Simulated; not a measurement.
## The energy per atom of IrO3 (Cmcm)

A reference phase for chemical potentials: IrO3 (Cmcm).

Main program and level: unnamed code; plane-wave PAW DFT, PBEsol; relaxation of a reference phase for chemical potentials; PAW set soft_1.

## 1. The structure

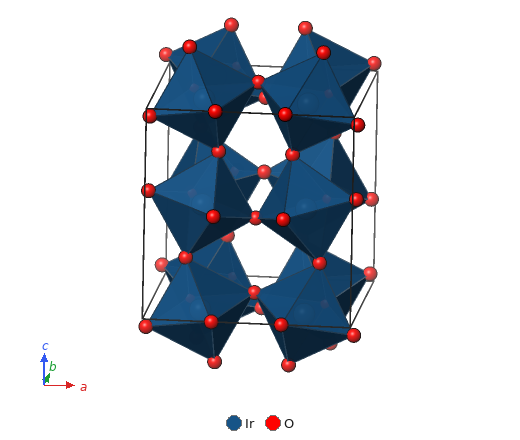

Start, viewed slightly off an axis; iridium blue, oxygen red. This picture shows the conventional cell, with its axes. Some periodic images of atoms are drawn too.

## 2. Reference phase

Cell and atoms are relaxed together, until forces and stress fall under their thresholds.

Input file pbesol/input.yaml:

```yaml
crystal:
  lattice:
    - [3.5329098, -3.6119456, 0.0]
    - [3.5329098, 3.6119456, 0.0]
    - [0.0, 0.0, 7.2869477]
  atoms:
    - { symbol: Ir, position: [0.0, 0.5, 0.5] }
    - { symbol: Ir, position: [0.5, 0.0, 0.5] }
    - { symbol: Ir, position: [0.0, 0.5, 0.0] }
    - { symbol: Ir, position: [0.5, 0.0, 0.0] }
    - { symbol: O, position: [0.33171194, 0.33171194, 0.5] }
    - { symbol: O, position: [0.66828806, 0.66828806, 0.0] }
    - { symbol: O, position: [0.66828806, 0.66828806, 0.5] }
    - { symbol: O, position: [0.33171194, 0.33171194, 0.0] }
    - { symbol: O, position: [0.16619697, 0.83380303, 0.07290456] }
    - { symbol: O, position: [0.83380303, 0.16619697, 0.92709544] }
    - { symbol: O, position: [0.83380303, 0.16619697, 0.57290456] }
    - { symbol: O, position: [0.16619697, 0.83380303, 0.42709544] }
    - { symbol: O, position: [0.05061412, 0.59350791, 0.75] }
    - { symbol: O, position: [0.40649209, 0.94938588, 0.75] }
    - { symbol: O, position: [0.94938588, 0.40649209, 0.25] }
    - { symbol: O, position: [0.59350791, 0.05061412, 0.25] }
basis:
  ecutwfc: 420
  xc_grid: 2
hamiltonian:
  xc: pbesol
  pseudopotentials: { kind: paw, paw: { folder: soft_1 }, xc_functional: pbe }
kpoints:
  mp_grid: { grid: [8, 8, 6] }
scf:
  occupations: { method: fermi_dirac, width: 0.05 }
  max_iter: 150
output:
  forces: true
  stress: true
relax:
  f_tol: 0.01
  max_steps: 60
  cell: {}
checkpoint:
  write: "../pbesol.run"
  compress: false
  write_wavefunctions: false
  write_every: 100000
```

On the command line:

```sh
dft run input.yaml --threads 4 --pin off --max-ram 6594MiB --backend cpu --events-out ev --progress --plain --runs-dir out
```

Numbers of over 12 decimals in the logs are rounded to 6 here.

The log of the run:

```text
[... repeated set-up lines and file paths are left out, and long positions are rounded to six places ...]
Engine: dft, aarch64-unknown-linux-gnu
Pseudopotentials: kind: paw
Pseudopotential: Ir, paw, valence charge 17, recommended cutoff 420 eV (normal), soft_1/Ir.paw
Pseudopotential: O, paw, valence charge 6, recommended cutoff 420 eV (normal), soft_1/O.paw
Functional definition: PBEsol
  exchange = pbesol_x
  correlation = pbesol_c
Crystal: 16 atoms, lattice volume = 185.973 Å³
Basis set: ecut = 420 eV, 3631 PW (Γ), exchange–correlation on 72×72×100 points (8 copies of the dense FFT grid, shifted against one another)
Bands: 86, of which v1, the nominal top of the filled ones, is band 70 counted from 1 (69 counted from 0)
Symmetry: 8 space group operations
Space group: Cmcm (ITA 63), of the structure as read, at distance tolerance 5.7e-5 Å
k-points: 84 of 384
Non-local potential: Ir, projectors of the file, l = 0: 3, l = 1: 2, l = 2: 2, l = 3: 1
Non-local potential: O, projectors of the file, l = 0: 2, l = 1: 2, l = 2: 1
PAW form: soft (Blöchl's): semilocal exchange-correlation on the pseudo side does not see the compensation charge
PAW frozen core: Ir, regenerated for the run's functional, and the local potential with it (the file was generated under x = pbe(κ = 0.804, μ = 0.219515), c = pbe(β = 0.066725))
PAW frozen core: O, regenerated for the run's functional, and the local potential with it (the file was generated under x = pbe(κ = 0.804, μ = 0.219515), c = pbe(β = 0.066725))
PAW one-centre angular grid: Ir, 590 points (default); XC on 64 Gauss nodes
PAW one-centre angular grid: O, 110 points (default); XC on 64 Gauss nodes
Initial density: superposition of atomic densities (chi_scale 0.1, normalization cell, long waves kept (reshape's long-wave potential 0.01 eV rms))
Initial wavefunctions: pseudopotential atomic-orbital guess
Functional: x = pbesol(κ = 0.804, μ = 0.123457), c = pbesol(β = 0.046)
SCF iter   1: F=—  HF=-53910.032742 eV  |F-HF|=—  |Δ(HF+E_count)|=         —  Δρ=5.84e-2  dr2=2.01e0  ethr=3.10e-3  ⟨swp⟩=6.1  Hψ=24806  notcnv=0  defer=149
preconditioner: auto → LDOS  [metal: Δε(μ)=0.002 eV  Ē_g=10.876 eV  σ=0.050 eV  W_gap=0.01  n_scr=50 (ndim 8)  ℏωp=28.3 eV  f_vac=0.071  D(μ)=13.28/eV (n_scr^D=140)  β→1.0]
SCF iter   2: F=—  HF=-53910.190753 eV  |F-HF|=—  |Δ(HF+E_count)|=   1.58e-1  Δρ=1.67e-2  dr2=3.88e-1  ethr=1.44e-3  ⟨swp⟩=3.0  Hψ=15317  notcnv=0  defer=165
SCF iter   3: F=—  HF=-53910.127729 eV  |F-HF|=—  |Δ(HF+E_count)|=   6.30e-2  Δρ=7.32e-3  dr2=7.03e-2  ethr=2.77e-4  ⟨swp⟩=2.9  Hψ=13869  notcnv=0  defer=165
SCF iter   4: F=—  HF=-53910.114842 eV  |F-HF|=—  |Δ(HF+E_count)|=   1.29e-2  Δρ=3.43e-3  dr2=2.34e-2  ethr=5.02e-5  ⟨swp⟩=2.7  Hψ=13174  notcnv=0  defer=161
SCF iter   5: F=—  HF=-53910.112552 eV  |F-HF|=—  |Δ(HF+E_count)|=   2.29e-3  Δρ=1.93e-3  dr2=6.50e-3  ethr=1.67e-5  ⟨swp⟩=1.0  Hψ=7063  notcnv=0  defer=161
SCF iter   6: F=—  HF=-53910.111310 eV  |F-HF|=—  |Δ(HF+E_count)|=   1.24e-3  Δρ=4.33e-4  dr2=4.04e-4  ethr=4.64e-6  ⟨swp⟩=1.0  Hψ=7158  notcnv=0  defer=161
SCF iter   7: F=—  HF=-53910.111243 eV  |F-HF|=—  |Δ(HF+E_count)|=   6.65e-5  Δρ=8.13e-5  dr2=1.21e-5  ethr=2.88e-7  ⟨swp⟩=2.8  Hψ=10489  notcnv=0  defer=161
SCF iter   8: F=—  HF=-53910.111225 eV  |F-HF|=—  |Δ(HF+E_count)|=   1.82e-5  Δρ=1.60e-5  dr2=3.67e-7  ethr=8.65e-9  ⟨swp⟩=2.1  Hψ=10255  notcnv=0  defer=161
SCF iter   9: F=-53910.111225 eV  HF=-53910.111225 eV  |F-HF|=3.27e-8  |Δ(HF+E_count)|=   6.59e-8  Δρ=5.38e-6  dr2=4.96e-8  ethr=7.14e-11  ⟨swp⟩=4.0  Hψ=24094  notcnv=0
SCF 1 converged in 9 iterations: F = -53910.111225 eV  dr2 = 4.96e-8
  greatest PAW one-centre occupation: 1.000 electrons in one spin orbital (limit 2), on the Ir atom at site 3 (counted from 0), in its partial waves of l = 0
relax step   1: F+E_penalty+E_count = -53910.11122484 eV  Δ(F+E_penalty+E_count) = +0.000e0 eV  max|allowed force component| = 1.887e-1 eV/Å  Δτ_max = 0.0000 Å  P = -4.674 GPa  Ω = 185.973 Å³  (9 SCF iters, dr2 threshold 1.00e-7 eV, accepted)
[... the SCF cycles and remarks between the steps are left out from here to the last step ...]
relax step   2: F+E_penalty+E_count = -53910.17759236 eV  Δ(F+E_penalty+E_count) = -6.637e-2 eV  max|allowed force component| = 8.639e-2 eV/Å  Δτ_max = 0.0094 Å  P = -0.512 GPa  Ω = 182.668 Å³  energy of the carried Pulay correction = +1.061e-2 eV  (6 SCF iters, dr2 threshold 1.60e-6 eV, accepted)
relax step   3: F+E_penalty+E_count = -53910.18196671 eV  Δ(F+E_penalty+E_count) = -4.374e-3 eV  max|allowed force component| = 4.434e-2 eV/Å  Δτ_max = 0.0109 Å  P = +0.042 GPa  Ω = 182.710 Å³  energy of the carried Pulay correction = +1.047e-2 eV  (6 SCF iters, dr2 threshold 1.03e-6 eV, accepted)
relax step   4: F+E_penalty+E_count = -53910.18203147 eV  Δ(F+E_penalty+E_count) = -6.476e-5 eV  max|allowed force component| = 1.610e-2 eV/Å  Δτ_max = 0.0163 Å  P = -0.011 GPa  Ω = 183.228 Å³  energy of the carried Pulay correction = +8.797e-3 eV  (7 SCF iters, dr2 threshold 1.23e-7 eV, accepted)
relax step   5: F+E_penalty+E_count = -53910.18194267 eV  Δ(F+E_penalty+E_count) = +8.880e-5 eV  max|allowed force component| = 1.153e-2 eV/Å  Δτ_max = 0.0039 Å  P = +0.010 GPa  Ω = 183.284 Å³  energy of the carried Pulay correction = +8.619e-3 eV  (6 SCF iters, dr2 threshold 3.40e-8 eV, accepted)
relax step   6: F+E_penalty+E_count = -53910.18204682 eV  Δ(F+E_penalty+E_count) = -1.042e-4 eV  max|allowed force component| = 3.600e-4 eV/Å  Δτ_max = 0.0017 Å  P = -0.001 GPa  Ω = 183.265 Å³  energy of the carried Pulay correction = +8.681e-3 eV  (5 SCF iters, dr2 threshold 8.31e-9 eV, accepted)
relax step   7: F+E_penalty+E_count = -53910.17398285 eV  Δ(F+E_penalty+E_count) = +8.064e-3 eV  max|allowed force component| = 3.404e-4 eV/Å  Δτ_max = 0.0000 Å  P = -0.081 GPa  Ω = 183.265 Å³  stress off target by 9.14e-2 GPa  SCF on the basis re-selected at this cell (its energy is not comparable with the rows above)  (7 SCF iters)
relax step   8: F+E_penalty+E_count = -53910.17437474 eV  Δ(F+E_penalty+E_count) = -3.919e-4 eV  max|allowed force component| = 2.157e-4 eV/Å  Δτ_max = 0.0009 Å  P = -0.001 GPa  Ω = 183.152 Å³  energy of the carried Pulay correction = +3.622e-4 eV  (5 SCF iters, dr2 threshold 2.09e-8 eV, accepted)
iter 1 solved again at ethr=6.18e-8 eV; its pass at ethr=3.10e-3 eV (dr2=8.65e-5 eV) is discarded
SCF iter   1: F=—  HF=-53910.173997 eV  |F-HF|=—  |Δ(HF+E_count)|=         —  Δρ=7.62e-6  dr2=3.87e-8  ethr=6.18e-8  ⟨swp⟩=3.9  Hψ=48997  notcnv=0
SCF iter   2: F=—  HF=-53910.173988 eV  |F-HF|=—  |Δ(HF+E_count)|=   8.97e-6  Δρ=4.54e-6  dr2=1.83e-8  ethr=2.77e-11  ⟨swp⟩=3.0  Hψ=17304  notcnv=0
SCF iter   3: F=—  HF=-53910.173988 eV  |F-HF|=—  |Δ(HF+E_count)|=   6.32e-9  Δρ=1.69e-6  dr2=4.30e-9  ethr=1.31e-11  ⟨swp⟩=2.2  Hψ=9963  notcnv=0
SCF iter   4: F=—  HF=-53910.173988 eV  |F-HF|=—  |Δ(HF+E_count)|=   1.56e-9  Δρ=6.22e-7  dr2=5.44e-10  ethr=3.07e-12  ⟨swp⟩=2.0  Hψ=10739  notcnv=0
SCF iter   5: F=-53910.173988 eV  HF=-53910.173988 eV  |F-HF|=2.91e-11  |Δ(HF+E_count)|=  2.11e-10  Δρ=4.13e-7  dr2=1.40e-10  ethr=1.00e-12  ⟨swp⟩=4.0  Hψ=23072  notcnv=0
SCF 9 converged in 5 iterations: F = -53910.173988 eV  dr2 = 1.40e-10
relax step   9: F+E_penalty+E_count = -53910.17398781 eV  Δ(F+E_penalty+E_count) = +3.869e-4 eV  max|allowed force component| = 2.034e-4 eV/Å  Δτ_max = 0.0000 Å  P = -0.003 GPa  Ω = 183.152 Å³  stress off target by 4.60e-3 GPa  SCF on the basis re-selected at this cell (its energy is not comparable with the rows above)  (5 SCF iters)
basis re-selected at this cell: Δ(F+E_penalty+E_count) = +3.869e-4 eV, ΔP = -0.002 GPa vs the last step (what re-selecting the basis moved, of the pressure what is left beyond the Pulay correction that the steps carried, after the strain that the cell walked [...]
SCF converged after 5 iterations
Free energy (F): -53910.173988 eV
Harris-Foulkes:  -53910.173988 eV  (|F-HF|=2.91e-11)
Internal energy: -53910.069005 eV  (E = F + TS)
E sigma→0 (E₀):  -53910.121497 eV
Entropy (-TS):   -0.104982 eV (-6.561 meV/atom)
Fermi energy:    9.650675 eV
--- Per-component energies (eV) ---
  E_band       = -1465.237868
  E_kinetic    = 4129.173624
  E_local      = -12602.583158  (includes V_loc(G=0)·N_el)
  E_nonlocal   = 1402.707218
  E_hartree    = 4660.680304
  E_xc         = -1743.110189
  E_vxc        = -2085.802657  (∫ρ·V_xc dr)
  E_paw        = -38389.545410  (= ΣΔE_a)
  E_vpaw       = -1630.103212  (= ΣTr[D̂ρ^β])
  E_aug_tail   = 0.009781  (compensation charges beyond the density's cutoff)
  E_ewald      = -11368.886023
  E_core_change = 1.484848  (= ΣΔE_core)
  E_smearing   = -0.104982  (= −TS)
  E_closure    = 0.000000  (closes the sum)
  Σ components = -53910.173988   (vs F -53910.173988, Δ=0.00e0)
--- Forces (eV/Å), atoms counted from 1 ---
  atom   1  Ir     0.00000000     0.00000000     0.00000000
  atom   2  Ir     0.00000000    -0.00000000     0.00000000
  atom   3  Ir     0.00000000     0.00000000     0.00000000
  atom   4  Ir     0.00000000     0.00000000     0.00000000
  atom   5  O      0.00015887     0.00000000    -0.00000000
  atom   6  O     -0.00015887     0.00000000    -0.00000000
  atom   7  O     -0.00015887    -0.00000000     0.00000000
  atom   8  O      0.00015887    -0.00000000     0.00000000
  atom   9  O     -0.00000000     0.00011351     0.00011956
  atom  10  O      0.00000000    -0.00011351    -0.00011956
  atom  11  O      0.00000000    -0.00011351     0.00011956
  atom  12  O     -0.00000000     0.00011351    -0.00011956
  atom  13  O      0.00006403     0.00020335     0.00000000
  atom  14  O     -0.00006403     0.00020335    -0.00000000
  atom  15  O     -0.00006403    -0.00020335    -0.00000000
  atom  16  O      0.00006403    -0.00020335     0.00000000
  max |Σ_I F_I| component: 6.51e-19 eV/Å
--- Stress (GPa, compression-positive) ---
       -0.004602       0.000000       0.000000
        0.000000      -0.001074       0.000000
        0.000000       0.000000      -0.002551
  P = ⅓ Tr σ = -0.0027 GPa (-0.027 kbar)
--- Relaxed structure (7 steps of the walk, 7 accepted, 2 SCFs on fresh bases) ---
  F+E_penalty+E_count = -53910.17398781 eV   max|allowed force component| = 2.034e-4 eV/Å   (the final SCF, on the basis selected at the relaxed cell)
  cell:  # Å, volume = 183.1523 Å³
    - [3.512227, -3.592581, 0]
    - [3.512227, 3.592581, 0]
    - [0, 0, 7.257605]
  atoms:
    - { symbol: Ir, position: [0, 0.500000, 0.5] }
    - { symbol: Ir, position: [0.500000, 0, 0.5] }
    - { symbol: Ir, position: [0, 0.500000, 0] }
    - { symbol: Ir, position: [0.500000, 0, 0] }
    - { symbol: O, position: [0.331011, 0.331011, 0.5] }
    - { symbol: O, position: [0.668989, 0.668989, 0] }
    - { symbol: O, position: [0.668989, 0.668989, 0.5] }
    - { symbol: O, position: [0.331011, 0.331011, 0] }
    - { symbol: O, position: [0.166441, 0.833559, 0.071079] }
    - { symbol: O, position: [0.833559, 0.166441, 0.928921] }
    - { symbol: O, position: [0.833559, 0.166441, 0.571079] }
    - { symbol: O, position: [0.166441, 0.833559, 0.428921] }
    - { symbol: O, position: [0.050794, 0.586886, 0.750000] }
    - { symbol: O, position: [0.413114, 0.949206, 0.750000] }
    - { symbol: O, position: [0.949206, 0.413114, 0.25] }
    - { symbol: O, position: [0.586886, 0.050794, 0.25] }
```

It took 2.3 min on 4 threads of Arm Neoverse V2, shared host; peak memory 1.3 GiB; 9.1 min of CPU time.

This run has no spin polarisation, although Ir can carry a moment.

The steps of the relaxation:

```
step  energy less that of the first step (eV)  largest force component (eV/Å)  pressure (GPa)  volume (Å³)
   1                                   0.0000                          0.1887           -4.67       185.97
   2                                  -0.0664                          0.0864           -0.51       182.67
   3                                  -0.0707                          0.0443            0.04       182.71
   4                                  -0.0708                          0.0161           -0.01       183.23
   5                                  -0.0707                          0.0115            0.01       183.28
   6                                  -0.0708                          0.0004            0.00       183.26
   7                                  -0.0628                          0.0003           -0.08       183.26
   8                                  -0.0632                          0.0002            0.00       183.15
  9*                                  -0.0628                          0.0002            0.00       183.15
```

Relaxation steps marked * repeat the geometry before them on a plane-wave basis chosen anew for their cell, so energy and pressure can jump there. The log counts 2 steps on a newly chosen plane-wave basis, not all of them marked here; energy and pressure can jump at such steps.

Forces are held to the 8 operations that the run works with; a distortion that breaks them can't arise in this run.

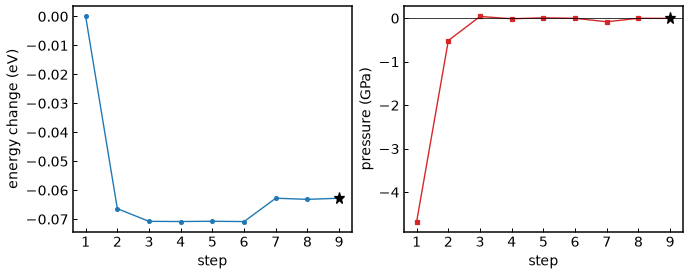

Energy and pressure along the relaxation. Stars mark steps on a basis chosen anew.

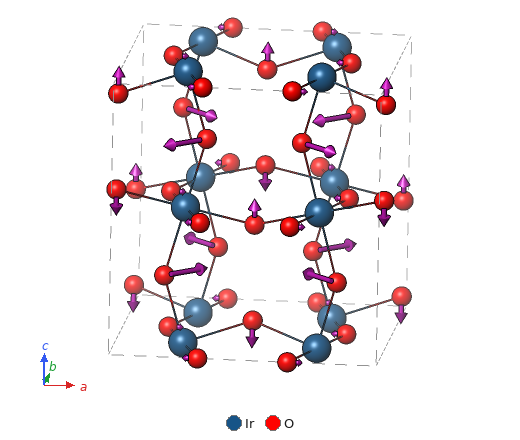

Displacements in the relaxation, exaggerated, measured against the changing cell; the longest in the cell stands for 0.03 Å. Some periodic images of atoms are drawn too.

```
conventional cell, symmetrised  before  after  change
                         a (Å)   7.066  7.024  -0.6 %
                         b (Å)   7.224  7.185  -0.5 %
                         c (Å)   7.287  7.258  -0.4 %
              volume (Å³/atom)   11.62  11.45  -1.5 %
```

The atoms that moved most (Å, as changes of fractional coordinates times the final cell):

```
atom      dx      dy      dz  length
 O13  -0.023  -0.024   0.000   0.033
 O16  -0.023   0.024   0.000   0.033
 O14   0.023  -0.024   0.000   0.033
 O15   0.023   0.024   0.000   0.033
 O12   0.000  -0.002   0.013   0.013
  O9   0.000  -0.002  -0.013   0.013
 O10   0.000   0.002   0.013   0.013
 O11   0.000   0.002  -0.013   0.013
```

The relaxed structure:

```xyz
16
Lattice="3.5122 -3.5926 0.0000 3.5122 3.5926 0.0000 0.0000 0.0000 7.2576" Properties=species:S:1:pos:R:3 pbc="T T T"
Ir    1.7561    1.7963    3.6288
Ir    1.7561   -1.7963    3.6288
Ir    1.7561    1.7963    0.0000
Ir    1.7561   -1.7963    0.0000
O     2.3252    0.0000    3.6288
O     4.6993    0.0000    0.0000
O     4.6993    0.0000    3.6288
O     2.3252    0.0000    0.0000
O     3.5122    2.3967    0.5159
O     3.5122   -2.3967    6.7417
O     3.5122   -2.3967    4.1447
O     3.5122    2.3967    3.1129
O     2.2397    1.9260    5.4432
O     4.7848    1.9260    5.4432
O     4.7848   -1.9260    1.8144
O     2.2397   -1.9260    1.8144
```

Numbers from this step:

```yaml
energy_per_atom_on_the_program_s_zero: -3369.3826 eV
```

The relaxation ends with a largest force component of 2.0e-4 eV/Å and a pressure of 0.00 GPa.

## 3. Results

```yaml
formation_energy_from_ir_fcc_and_o_o2_molecule: -0.553 eV/atom
volume_per_atom_start_and_end: 11.62 and 11.45 Å³
cell_vectors_at_the_end_lengths: 5.024, 5.024, 7.258 Å
```

In words: The cell shrank by 1.5 % in volume. First to last step the energy falls by 0.063 eV, across changes of basis; the largest move, 0.033 Å, is that of O13 and 3 other atoms alike. The energy per atom is on the program's own zero and has a meaning only in differences between runs alike.

[Logs are printed without paths, hosts, clocks, repeated set-up lines and the standing remarks that a program may print on its own settings, such as how far it seeks lower states.]

[Elemental Th, Pa, Ac and Ra were run at their measured lattice, without relaxation.]

[Hosts, paths, dates, database ids (printed as entryN), source tags and the programs' standing remarks are cut or masked in the printed files.]
